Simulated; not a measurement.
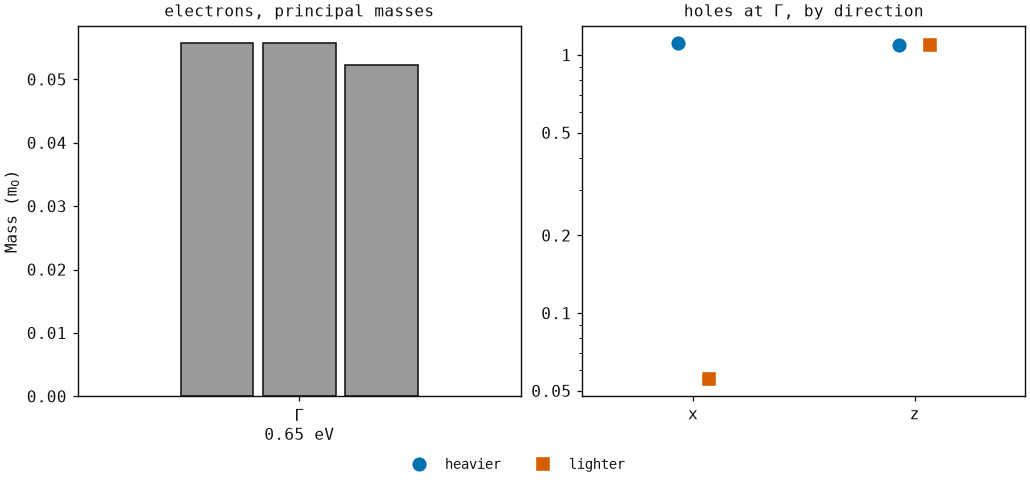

Effective masses at the band extrema of wurtzite CdTe, space group P6_3mc, 4 atoms in the cell, in a cell relaxed beforehand (a = 4.525 Å, c = 7.427 Å (hexagonal axes)), in units of the free-electron mass, from finite differences of the levels. Left, the three principal masses of each conduction valley, with its energy above the valence top; right, the masses of the bands that meet at the valence top.

LDA, all-electron LAPW, no spin polarisation, no spin-orbit coupling, 6×6×4 k mesh, fixed occupations.

What are the masses of the lowest valley?

Answer. It lies at Γ, 0.65 eV above the valence top, with one mass of 0.0522 and two of 0.0557. Its 1 equivalent valley gives a density-of-states mass N^(2/3) (m1 m2 m3)^(1/3) = 0.0545.

How do the hole masses depend on direction?

Answer. Along x (in the plane) 1.12 and 0.0553; along z (along c) 1.1 and 1.1.

Not shown: a further valence band at Γ, 0.086 eV under the top.

Spin-orbit coupling is left out, which matters for Te. LDA, GGA and most meta-GGA functionals understate gaps. The usual form of CdTe is zincblende. Without spin-orbit coupling the bands that meet at the top aren't the heavy and light holes of experiment. An understated gap makes light masses too light.

Cost: the run behind this (4 atoms in its input) took 40 s of wall time on one thread of Intel Xeon Platinum 8488C (Sapphire Rapids), with a peak memory of 0.5 GiB. Launch command: `dft run input.yaml --threads 1 --pin off --max-ram 3072MiB --backend cpu --events-out ev --progress --plain --runs-dir out`. The host was shared, so the time is rough. The program was a development build.
